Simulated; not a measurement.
**C₂H₄O₂S: one molecule under many settings**

How do the results and run time of C₂H₄O₂S respond when the settings are drawn wide?

The runs use an electronic-structure code, Gaussian basis; the settings change from run to run.

### 1 The molecule

An earlier PBE0-D4 in a triple-zeta def2 set relaxation fixed the geometry.

SMILES `CSC(=O)O`, 9 atoms, charge 0, spin multiplicity 1.

Atoms are counted from 1 here; the program's logs count them from 0.

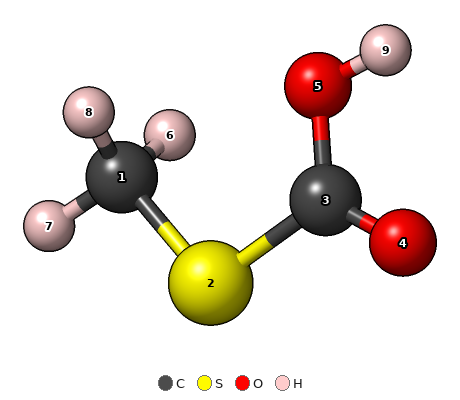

The geometry (carbon dark grey, sulfur yellow, oxygen red, hydrogen pink); atoms are numbered from 1 in the order of the file.

### 2 BHLYP/def2-TZVP

File in.yaml:

```yaml
crystal:
  periodic: [false, false, false]
  atoms:
    - {symbol: C, position_ang: [-0.575027, -1.066648, -0.817041]}
    - {symbol: S, position_ang: [1.124146, -0.630733, -0.414498]}
    - {symbol: C, position_ang: [0.953594, 0.774601, 0.620807]}
    - {symbol: O, position_ang: [1.900047, 1.342887, 1.086688]}
    - {symbol: O, position_ang: [-0.321916, 1.141150, 0.833554]}
    - {symbol: H, position_ang: [-1.069826, -0.259337, -1.352961]}
    - {symbol: H, position_ang: [-0.505833, -1.941788, -1.464103]}
    - {symbol: H, position_ang: [-1.136130, -1.323399, 0.079082]}
    - {symbol: H, position_ang: [-0.280457, 1.916966, 1.411369]}
basis:
  gaussian: {orbitals: def2-TZVP}
hamiltonian: {xc: {name: BHLYP}}
output: {forces: true}
```

Started as:

```console
dft run in.yaml --threads 2 --pin off --events-out ev --progress --plain --max-ram 4352MiB
```

Standard output (excerpt; [...] marks lines left out):

```text
Functional definition: BHLYP
  name "BHLYP"
  cite "Becke, J. Chem. Phys. 98, 1372 (1993) doi:10.1063/1.464304"
  cite "Becke, Phys. Rev. A 38, 3098 (1988) doi:10.1103/PhysRevA.38.3098"
  cite "Lee, Yang & Parr, Phys. Rev. B 37, 785 (1988) doi:10.1103/PhysRevB.37.785"
[...]
1266 factors; their error is unknown
[...]
mean field -17068.48954953 eV, -627.2554215074 hartree, gradient 3.8e-5 eV, S^2 0.000000; 0 other end points of the search recorded, 0 dependent functions left out
[...]
reference -17068.48970734 eV, -627.2554273067 hartree; 24, 24 occupied and 161, 161 virtual orbitals, 1266 factors
Total energy: -17068.48970734 eV, -627.2554273067 hartree
Atom 0 at    -0.575027    -1.066648    -0.817041 Å, force    -0.276778    -0.073471    -0.067468 eV/Å
Atom 1 at     1.124146    -0.630733    -0.414498 Å, force     0.027797     0.077386     0.058719 eV/Å
Atom 2 at     0.953594     0.774601     0.620807 Å, force     0.362560     0.352817     0.278728 eV/Å
Atom 3 at     1.900047     1.342887     1.086688 Å, force    -0.882115    -0.436289    -0.364889 eV/Å
Atom 4 at    -0.321916     1.141150     0.833554 Å, force     0.602262     0.358366     0.294093 eV/Å
Atom 5 at    -1.069826    -0.259337    -1.352961 Å, force     0.130334    -0.237407     0.155559 eV/Å
Atom 6 at    -0.505833    -1.941788    -1.464103 Å, force    -0.015138     0.239037     0.176973 eV/Å
Atom 7 at    -1.136130    -1.323399     0.079082 Å, force     0.149752     0.074320    -0.263809 eV/Å
Atom 8 at    -0.280457     1.916966     1.411369 Å, force    -0.098673    -0.354758    -0.267906 eV/Å
Dipole moment:    -0.662224    -0.133158    -0.129655 e Å
```

It took 4.9 s on 2 threads of Arm Neoverse V1, shared host.

Largest force 1.050 eV/Å, dipole 3.30 D.

### 3 LC-wPBE/6-31G

Set apart from the defaults: unrestricted orbitals, relativity set to none.

in.yaml: that of step 2 with these lines changed.

```diff
@@ -13,4 +13,4 @@
 basis:
-  gaussian: {orbitals: def2-TZVP}
-hamiltonian: {xc: {name: BHLYP}}
-output: {forces: true}
+  gaussian: {orbitals: 6-31G}
+magnetization: {spin_polarized: true, initial_magnetization: 0}
+hamiltonian: {xc: {name: LC-wPBE}, pseudopotentials: {relativity: none}}
```

Same command.

Standard output (excerpt; [...] marks lines left out):

```text
Functional definition: LC-wPBE
  name "LC-wPBE"
  cite "Vydrov & Scuseria, J. Chem. Phys. 125, 234109 (2006) doi:10.1063/1.2409292"
  cite "Heyd & Scuseria, J. Chem. Phys. 120, 7274 (2004) doi:10.1063/1.1668634"
  cite "Ernzerhof & Perdew, J. Chem. Phys. 109, 3313 (1998) doi:10.1063/1.476928"
  cite "Perdew, Burke & Ernzerhof, Phys. Rev. Lett. 77, 3865 (1996) doi:10.1103/PhysRevLett.77.3865"
  parent pbe
[...]
672 factors; integrals over basis functions are off by at most 2.2e-4 eV
311 factors; integrals over basis functions are off by at most 1.3e-5 eV
[...]
mean field -17057.94205523 eV, -626.8678082412 hartree, gradient 3.1e-5 eV, S^2 0.000000; 0 other end points of the search recorded, 0 dependent functions left out
reference -17057.94205523 eV, -626.8678082413 hartree; 24, 24 occupied and 33, 33 virtual orbitals, 672 factors
Total energy: -17057.94205523 eV, -626.8678082413 hartree
```

Run time: 1.9 s. Hardware: 2 threads of Arm Neoverse V1, shared host.

⟨S²⟩ 0.000.

### 4 PBE0/6-31G*

Set apart from the defaults: high accuracy.

in.yaml: that of step 3 with these lines changed.

```diff
@@ -13,4 +13,5 @@
 basis:
-  gaussian: {orbitals: 6-31G}
-magnetization: {spin_polarized: true, initial_magnetization: 0}
-hamiltonian: {xc: {name: LC-wPBE}, pseudopotentials: {relativity: none}}
+  gaussian: {orbitals: "6-31G*"}
+hamiltonian: {xc: {name: PBE0}}
+accuracy: high
+output: {forces: true}
```

The command is unchanged.

Standard output (excerpt; [...] marks lines left out):

```text
Functional definition: PBE0
  name "PBE0"
  cite "Adamo & Barone, J. Chem. Phys. 110, 6158 (1999) doi:10.1063/1.478522"
  cite "Perdew, Burke & Ernzerhof, Phys. Rev. Lett. 77, 3865 (1996) doi:10.1103/PhysRevLett.77.3865"
  parent pbe
[...]
1940 factors; integrals over basis functions are off by at most 3.7e-9 eV
[...]
mean field -17057.79343680 eV, -626.8623466146 hartree, gradient 2.6e-8 eV, S^2 0.000000; 0 other end points of the search recorded, 0 dependent functions left out
[...]
reference -17057.79343852 eV, -626.8623466781 hartree; 24, 24 occupied and 63, 63 virtual orbitals, 1940 factors
Total energy: -17057.79343852 eV, -626.8623466781 hartree
Atom 0 at    -0.575027    -1.066648    -0.817041 Å, force    -0.054700    -0.038251    -0.030947 eV/Å
Atom 1 at     1.124146    -0.630733    -0.414498 Å, force     0.267239    -0.172981    -0.116016 eV/Å
Atom 2 at     0.953594     0.774601     0.620807 Å, force    -0.247149     0.003944    -0.008601 eV/Å
Atom 3 at     1.900047     1.342887     1.086688 Å, force     0.460222     0.265965     0.218859 eV/Å
Atom 4 at    -0.321916     1.141150     0.833554 Å, force    -0.253733    -0.210864    -0.168275 eV/Å
Atom 5 at    -1.069826    -0.259337    -1.352961 Å, force    -0.089493     0.063199    -0.048349 eV/Å
Atom 6 at    -0.505833    -1.941788    -1.464103 Å, force    -0.038814    -0.075690    -0.057993 eV/Å
Atom 7 at    -1.136130    -1.323399     0.079082 Å, force    -0.094918    -0.023878     0.068955 eV/Å
Atom 8 at    -0.280457     1.916966     1.411369 Å, force     0.051347     0.188557     0.142367 eV/Å
Dipole moment:    -0.653573    -0.061422    -0.075999 e Å
```

Run time: 7.5 s. Hardware: 2 threads of Arm Neoverse V1, shared host.

Largest force 0.575 eV/Å, dipole 3.17 D.

### 5 wB97M-V/pcseg-2

This run has charge -1, multiplicity 2, density fitting with def2-universal-jkfit.

in.yaml: that of step 4 with these lines changed.

```diff
@@ -13,5 +13,6 @@
 basis:
-  gaussian: {orbitals: "6-31G*"}
-hamiltonian: {xc: {name: PBE0}}
-accuracy: high
+  gaussian: {orbitals: pcseg-2, fitting: {mean_field: def2-universal-jkfit}}
+total_charge: -1
+magnetization: {spin_polarized: true, initial_magnetization: 1}
+hamiltonian: {xc: {name: wB97M-V}}
 output: {forces: true}
```

The command is unchanged.

Standard output:

```text
Functional definition: wB97M-V
  name "wB97M-V"
  cite "Mardirossian & Head-Gordon, J. Chem. Phys. 144, 214110 (2016) doi:10.1063/1.4952647"
  cite "Becke, J. Chem. Phys. 107, 8554 (1997) doi:10.1063/1.475007"
  cite "Vydrov & Van Voorhis, J. Chem. Phys. 133, 244103 (2010) doi:10.1063/1.3521275"
  # Of w^i u^j: cxij and so on, Table III.
  parameter omega = 0.3/bohr
  parameter cx = 0.15
  parameter cx01 = 1.007
  parameter cx10 = 0.259
  parameter css00 = 0.443
  parameter css04 = -1.437
  parameter css10 = -4.535
  parameter css20 = -3.390
  parameter css43 = 4.278
  parameter cos00 = 1.000
  parameter cos10 = 1.358
  parameter cos20 = 2.924
  parameter cos21 = -8.812
  parameter cos60 = -1.390
  parameter cos61 = 9.142
  parameter b = 6.0
  parameter c = 0.01
  gx(w, u) = 1 - cx + cx01*u + cx10*w
  gss(w, u) = css00 + css04*u^4 + css10*w + css20*w^2 + css43*w^4*u^3
  gos(w, u) = cos00 + cos10*w + (cos20 + cos21*u)*w^2 + (cos60 + cos61*u)*w^6
  exchange = spin_sum(e_x_unif_sr(omega)*gx(b97_w, b97_u_x)) + cx*exact_x_sr(omega) + exact_x_lr(omega)
  correlation = spin_sum(e_c_pw_mod_same_spin*gss(b97_w, b97_u_same))
      + integral(e_c_pw_mod_opposite_spin*gos(b97_w_opposite, b97_u_opposite)) + vv10(b, c)
504 factors; integrals over basis functions are off by at most 1.0e0 eV
504 factors; integrals over basis functions are off by at most 8.7e-7 eV
mean field evaluation 1: about -17062.6382 eV, gradient 3.4e1 eV
mean field evaluation 2: about -17062.1070 eV, gradient 4.0e1 eV
mean field evaluation 4: about -17067.5402 eV, gradient 2.6e0 eV
mean field evaluation 8: about -17067.5847 eV, gradient 2.0e-1 eV
mean field evaluation 16: about -17067.5946 eV, gradient 7.0e-2 eV
mean field evaluation 32: about -17067.5833 eV, gradient 4.9e-1 eV
mean field -17067.59876019 eV, -627.2226856032 hartree, gradient 9.1e-6 eV, S^2 0.751011; 6 other end points of the search recorded, 0 dependent functions left out
the calculation of the forces begins
reference -17067.59880064 eV, -627.2226870897 hartree; 25, 24 occupied and 185, 186 virtual orbitals, 504 factors
Total energy: -17067.59880064 eV, -627.2226870897 hartree
Atom 0 at    -0.575027    -1.066648    -0.817041 Å, force    -0.301158    -0.059712    -0.058304 eV/Å
Atom 1 at     1.124146    -0.630733    -0.414498 Å, force     1.017831    -0.735305    -0.498704 eV/Å
Atom 2 at     0.953594     0.774601     0.620807 Å, force    -1.126545     0.016926    -0.039546 eV/Å
Atom 3 at     1.900047     1.342887     1.086688 Å, force     0.718648     0.320243     0.271081 eV/Å
Atom 4 at    -0.321916     1.141150     0.833554 Å, force     0.318491    -0.719984    -0.519576 eV/Å
Atom 5 at    -1.069826    -0.259337    -1.352961 Å, force    -0.145339     0.175539    -0.075564 eV/Å
Atom 6 at    -0.505833    -1.941788    -1.464103 Å, force     0.042403     0.060103     0.046683 eV/Å
Atom 7 at    -1.136130    -1.323399     0.079082 Å, force    -0.157075    -0.014783     0.180705 eV/Å
Atom 8 at    -0.280457     1.916966     1.411369 Å, force    -0.367255     0.956973     0.693225 eV/Å
Dipole moment:     0.432661    -0.194745    -0.124455 e Å
```

Wall time 58 s (2 threads of Arm Neoverse V1, shared host); peak memory 0.76 GiB.

Largest force 1.351 eV/Å, ⟨S²⟩ 0.751.

### 6 r2SCAN/def2-TZVP

Set apart from the defaults: unrestricted orbitals, rVV10 dispersion.

in.yaml: that of step 5 with these lines changed.

```diff
@@ -13,6 +13,4 @@
 basis:
-  gaussian: {orbitals: pcseg-2, fitting: {mean_field: def2-universal-jkfit}}
-total_charge: -1
-magnetization: {spin_polarized: true, initial_magnetization: 1}
-hamiltonian: {xc: {name: wB97M-V}}
-output: {forces: true}
+  gaussian: {orbitals: def2-TZVP}
+magnetization: {spin_polarized: true, initial_magnetization: 0}
+hamiltonian: {xc: {name: r2SCAN}, dispersion: rvv10}
```

The command is unchanged.

Standard output (excerpt; [...] marks lines left out):

```text
Functional definition: r2SCAN+rVV10
  name "r2SCAN+rVV10"
  cite "Furness, Kaplan, Ning, Perdew & Sun, J. Phys. Chem. Lett. 11, 8208 (2020) doi:10.1021/acs.jpclett.0c02405"
  cite "Furness, Kaplan, Ning, Perdew & Sun, J. Phys. Chem. Lett. 11, 9248 (2020) doi:10.1021/acs.jpclett.0c03077"
  cite "Vydrov & Van Voorhis, J. Chem. Phys. 133, 244103 (2010) doi:10.1063/1.3521275"
  cite "Sabatini, Gorni & de Gironcoli, Phys. Rev. B 87, 041108(R) (2013) doi:10.1103/PhysRevB.87.041108"
  cite "Ning et al., Phys. Rev. B 106, 075422 (2022) doi:10.1103/PhysRevB.106.075422"
  parent "r2scan"
[...]
1099 factors; their error is unknown
[...]
mean field -17066.15796196 eV, -627.1697372447 hartree, gradient 8.9e-5 eV, S^2 0.000000; 0 other end points of the search recorded, 0 dependent functions left out
reference -17066.15797287 eV, -627.1697376458 hartree; 24, 24 occupied and 161, 161 virtual orbitals, 1099 factors
Total energy: -17066.15797287 eV, -627.1697376458 hartree
```

It took 12 s on 2 threads of Arm Neoverse V1, shared host.

⟨S²⟩ 0.000.

### 7 PBE/def2-TZVPD

in.yaml: that of step 6 with these lines changed.

```diff
@@ -13,4 +13,4 @@
 basis:
-  gaussian: {orbitals: def2-TZVP}
-magnetization: {spin_polarized: true, initial_magnetization: 0}
-hamiltonian: {xc: {name: r2SCAN}, dispersion: rvv10}
+  gaussian: {orbitals: def2-TZVPD}
+hamiltonian: {xc: {name: PBE}}
+output: {forces: true}
```

Same command.

Standard output (excerpt; [...] marks lines left out):

```text
Functional definition: PBE
  name "PBE"
  cite "Perdew, Burke & Ernzerhof, Phys. Rev. Lett. 77, 3865 (1996) doi:10.1103/PhysRevLett.77.3865"
  parent pbe
[...]
1213 factors; their error is unknown
[...]
mean field -17060.61906723 eV, -626.9661866176 hartree, gradient 6.5e-5 eV, S^2 0.000000; 0 other end points of the search recorded, 0 dependent functions left out
[...]
reference -17060.61913023 eV, -626.9661889330 hartree; 24, 24 occupied and 212, 212 virtual orbitals, 1213 factors
Total energy: -17060.61913023 eV, -626.9661889330 hartree
Atom 0 at    -0.575027    -1.066648    -0.817041 Å, force    -0.049785    -0.061748    -0.048165 eV/Å
Atom 1 at     1.124146    -0.630733    -0.414498 Å, force     0.293169    -0.207969    -0.140774 eV/Å
Atom 2 at     0.953594     0.774601     0.620807 Å, force    -0.242929    -0.480277    -0.367839 eV/Å
Atom 3 at     1.900047     1.342887     1.086688 Å, force     1.133753     0.618742     0.512058 eV/Å
Atom 4 at    -0.321916     1.141150     0.833554 Å, force    -0.887609    -0.249870    -0.226717 eV/Å
Atom 5 at    -1.069826    -0.259337    -1.352961 Å, force    -0.121401     0.179141    -0.131380 eV/Å
Atom 6 at    -0.505833    -1.941788    -1.464103 Å, force    -0.008028    -0.201962    -0.150391 eV/Å
Atom 7 at    -1.136130    -1.323399     0.079082 Å, force    -0.136825    -0.068276     0.201751 eV/Å
Atom 8 at    -0.280457     1.916966     1.411369 Å, force     0.019655     0.472218     0.351458 eV/Å
Dipole moment:    -0.630139    -0.128548    -0.124737 e Å
```

Run time: 5 s. Hardware: 2 threads of Arm Neoverse V1, shared host.

Largest force 1.389 eV/Å, dipole 3.15 D.

### 8 PBE0-DH/6-31G

Options: the search for lower states set to light.

in.yaml: that of step 7 with these lines changed.

```diff
@@ -13,4 +13,4 @@
 basis:
-  gaussian: {orbitals: def2-TZVPD}
-hamiltonian: {xc: {name: PBE}}
-output: {forces: true}
+  gaussian: {orbitals: 6-31G}
+hamiltonian: {xc: {name: PBE0-DH}}
+scf: {lower_state_search: light}
```

Launched as before.

Standard output (excerpt; [...] marks lines left out):

```text
Functional definition: PBE0-DH
  name "PBE0-DH"
  cite "Brémond & Adamo, J. Chem. Phys. 135, 024106 (2011) doi:10.1063/1.3604569"
  cite "Perdew, Burke & Ernzerhof, Phys. Rev. Lett. 77, 3865 (1996) doi:10.1103/PhysRevLett.77.3865"
[...]
672 factors; integrals over basis functions are off by at most 2.2e-4 eV
[...]
mean field -17049.61437322 eV, -626.5617715722 hartree, gradient 2.1e-6 eV, S^2 0.000000; 0 other end points of the search recorded, 0 dependent functions left out
9 core orbitals not correlated: weight in the atoms' cores, before any rotation towards them, 1.000 or more for the frozen orbitals, at most 0.000 for the correlated occupied ones
reference -17049.61438470 eV, -626.5617719941 hartree; 15, 15 occupied and 33, 33 virtual orbitals, 672 factors
second order -16.92948123 eV of doubles, -0.00000000 eV of singles
Total energy: -17051.73056986 eV, -626.6395403641 hartree
```

Run time: 1.4 s. Hardware: 2 threads of Arm Neoverse V1, shared host.

### 9 B3LYP/aug-cc-pVTZ

Set apart from the defaults: a point charge of -1.00 e beside it, D3(BJ) with three-body dispersion.

in.yaml: that of step 8 with these lines changed.

```diff
@@ -13,4 +13,3 @@
 basis:
-  gaussian: {orbitals: 6-31G}
-hamiltonian: {xc: {name: PBE0-DH}}
-scf: {lower_state_search: light}
+  gaussian: {orbitals: aug-cc-pVTZ, point_charges: [{charge: -1.00, position_ang: [4.711, 0.633, 0.277]}]}
+hamiltonian: {xc: {name: B3LYP}, dispersion: d3bjatm}
```

The command is unchanged.

Standard output (excerpt; [...] marks lines left out):

```text
Functional definition: B3LYP
  name "B3LYP"
  cite "Stephens, Devlin, Chabalowski & Frisch, J. Phys. Chem. 98, 11623 (1994) doi:10.1021/j100096a001"
  cite "Becke, Phys. Rev. A 38, 3098 (1988) doi:10.1103/PhysRevA.38.3098"
  cite "Lee, Yang & Parr, Phys. Rev. B 37, 785 (1988) doi:10.1103/PhysRevB.37.785"
  cite "Vosko, Wilk & Nusair, Can. J. Phys. 58, 1200 (1980) doi:10.1139/p80-159"
[...]
1434 factors; their error is unknown
[...]
mean field -17072.20027833 eV, -627.3917882756 hartree, gradient 3.3e-5 eV, S^2 0.000000; 0 other end points of the search recorded, 0 dependent functions left out
reference -17072.20058716 eV, -627.3917996248 hartree; 24, 24 occupied and 302, 302 virtual orbitals, 1434 factors
Total energy: -17072.52599359 eV, -627.4037580907 hartree
```

Wall time 10 s (2 threads of Arm Neoverse V1, shared host); peak memory 0.76 GiB.

### 10 revPBE0/def2-SVP

Set apart from the defaults: charge -1, multiplicity 2.

in.yaml: that of step 9 with these lines changed.

```diff
@@ -13,3 +13,6 @@
 basis:
-  gaussian: {orbitals: aug-cc-pVTZ, point_charges: [{charge: -1.00, position_ang: [4.711, 0.633, 0.277]}]}
-hamiltonian: {xc: {name: B3LYP}, dispersion: d3bjatm}
+  gaussian: {orbitals: def2-SVP}
+total_charge: -1
+magnetization: {spin_polarized: true, initial_magnetization: 1}
+hamiltonian: {xc: {name: revPBE0}}
+output: {forces: true}
```

The command is unchanged.

Standard output (excerpt; [...] marks lines left out):

```text
Functional definition: revPBE0
  name "revPBE0"
  cite "Zhang & Yang, Phys. Rev. Lett. 80, 890 (1998) doi:10.1103/PhysRevLett.80.890"
  cite "Adamo & Barone, J. Chem. Phys. 110, 6158 (1999) doi:10.1063/1.478522"
  cite "Perdew, Burke & Ernzerhof, Phys. Rev. Lett. 77, 3865 (1996) doi:10.1103/PhysRevLett.77.3865"
[...]
918 factors; integrals over basis functions are off by at most 9.9e-4 eV
[...]
mean field -17053.53517920 eV, -626.7058585342 hartree, gradient 3.4e-7 eV, S^2 0.753356; 5 other end points of the search recorded, 0 dependent functions left out
[...]
reference -17053.53520990 eV, -626.7058596625 hartree; 25, 24 occupied and 69, 70 virtual orbitals, 918 factors
Total energy: -17053.53520990 eV, -626.7058596625 hartree
Atom 0 at    -0.575027    -1.066648    -0.817041 Å, force    -0.445291    -0.019607     0.166640 eV/Å
Atom 1 at     1.124146    -0.630733    -0.414498 Å, force     2.346312    -0.835815    -1.862709 eV/Å
Atom 2 at     0.953594     0.774601     0.620807 Å, force    -2.006213    -1.515070     1.047085 eV/Å
Atom 3 at     1.900047     1.342887     1.086688 Å, force     1.847230     1.270736     0.595359 eV/Å
Atom 4 at    -0.321916     1.141150     0.833554 Å, force    -0.419475    -0.763278    -1.092338 eV/Å
Atom 5 at    -1.069826    -0.259337    -1.352961 Å, force    -0.392835     0.416571    -0.286765 eV/Å
Atom 6 at    -0.505833    -1.941788    -1.464103 Å, force     0.164163    -0.316974    -0.300671 eV/Å
Atom 7 at    -1.136130    -1.323399     0.079082 Å, force    -0.790306    -0.213654     0.772045 eV/Å
Atom 8 at    -0.280457     1.916966     1.411369 Å, force    -0.303585     1.977091     0.961354 eV/Å
Dipole moment:    -0.088641    -0.088862    -0.164409 e Å
```

It took 19 s on 2 threads of Arm Neoverse V1, shared host.

Largest force 3.110 eV/Å, ⟨S²⟩ 0.753.

### 11 The runs in one table

| level | charge | multiplicity | geometry | functions | energy (eV) | time |
| --- | --- | --- | --- | --- | --- | --- |
| BHLYP/def2-TZVP | 0 | 1 | relaxed | 185 | -17068.490 | 4.9 s |
| LC-wPBE/6-31G | 0 | 1 | relaxed | 57 | -17057.942 | 1.9 s |
| PBE0/6-31G* | 0 | 1 | relaxed | 87 | -17057.793 | 7.5 s |
| wB97M-V/pcseg-2 | -1 | 2 | relaxed | 210 | -17067.599 | 58 s |
| r2SCAN/def2-TZVP | 0 | 1 | relaxed | 185 | -17066.158 | 12 s |
| PBE/def2-TZVPD | 0 | 1 | relaxed | 236 | -17060.619 | 5 s |
| PBE0-DH/6-31G | 0 | 1 | relaxed | 57 | -17051.731 | 1.4 s |
| B3LYP/aug-cc-pVTZ | 0 | 1 | relaxed, point charge | 326 | -17072.526 | 10 s |
| revPBE0/def2-SVP | -1 | 2 | relaxed | 94 | -17053.535 | 19 s |

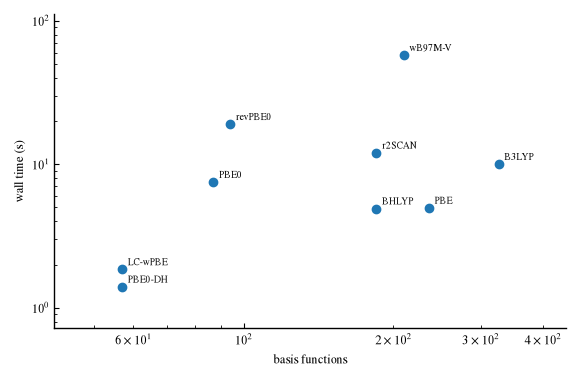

Wall time against the number of basis functions (shared host).

### 12 Outcome

| quantity | value |
| --- | --- |
| runs | 9 |
| quickest | PBE0-DH/6-31G, 1.4 s |
| slowest | wB97M-V/pcseg-2, 58 s |
| spread of total energies, same state and geometry | 16.8 eV |
| dipole, same state and geometry | 3.15 to 3.30 D |

**Reading.** wB97M-V/pcseg-2 took 41 times as long as PBE0-DH/6-31G. The jobs differ in tasks and options as well as level. The totals spread over 17 eV; they can't be compared across methods or bases. At the PBE0-D4/def2-TZVP geometry and in the same state, runs without warnings or point charges leave forces up to 1.39 eV/Å (PBE/def2-TZVPD). At that geometry and state the dipole changes by 5 % between the lowest and highest value.
